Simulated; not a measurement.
## Run report: CHClI (charge −1), single-point calculation

The run: single-point calculation of CHClI, charge −1. Method and program: RKS PBE-D4/def2-TZVPPD.

The geometry comes from this level: PBE0-D4/def2-TZVPD.

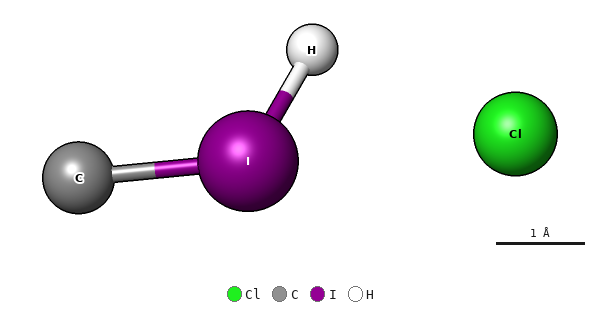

Figure 1. The structure as given in the input (ball-and-stick view, seen at an oblique angle). Bond lengths as drawn: C–I 1.97 Å and H–I 1.74 Å.

The input:
```yaml
crystal:
  periodic: [false, false, false]
  atoms:
    - {symbol: Cl, position_ang: [-2.524474, 0.950290, -0.703240]}
    - {symbol: C, position_ang: [1.797244, -1.291002, 0.745826]}
    - {symbol: I, position_ang: [0.117888, -0.430591, 0.177624]}
    - {symbol: H, position_ang: [0.215425, 1.301786, 0.132671]}
basis:
  gaussian: {orbitals: "def2-TZVPPD.json"}
total_charge: -1
hamiltonian: {xc: pbe, dispersion: d4}
```

Launch command:
```bash
dft run in.yaml --threads 2 --pin off --events-out ev --progress --plain --max-ram 4352MiB
```

Output:
```
Functional definition: PBE
  name "PBE"
  cite "Perdew, Burke & Ernzerhof, Phys. Rev. Lett. 77, 3865 (1996) doi:10.1103/PhysRevLett.77.3865"
  parent pbe
  parameter kappa = 0.804
  parameter beta = 0.06672455060314922
  exchange = pbe_x(kappa = kappa, mu = beta*pi^2/3)
  correlation = pbe_c(beta = beta)
971 factors; their error is unknown
mean field evaluation 1: about -21649.9129 eV, gradient 7.9e1 eV
mean field evaluation 2: about -21527.8875 eV, gradient 1.6e2 eV
mean field evaluation 4: about -21665.0966 eV, gradient 2.6e1 eV
mean field evaluation 8: about -21665.0967 eV, gradient 2.6e1 eV
mean field evaluation 16: about -21666.7398 eV, gradient 1.7e-4 eV
mean field evaluation 32: about -21666.7067 eV, gradient 1.6e0 eV
mean field -21666.73983517 eV, -796.2380026987 hartree, gradient 1.0e-5 eV, S^2 0.000000; 4 other end points of the search recorded, 0 dependent functions left out
reference -21666.73989077 eV, -796.2380047419 hartree; 25, 25 occupied and 139, 139 virtual orbitals, 971 factors
Total energy: -21666.84229532 eV, -796.2417680399 hartree
```

Results in brief:

| quantity | value |
| --- | --- |
| outcome | converged |
| total energy | −21666.8423 eV |
| mean-field energy | −21666.7399 eV |
| dispersion energy | −0.1024 eV |
| SCF solution under orbital rotations | stable |
| hardware | 2 threads of Arm Neoverse V2, 95 GiB of memory available, shared host |
| wall time | 3.9 s (CPU time 7.6 s) |
| peak memory | 0.36 GiB |
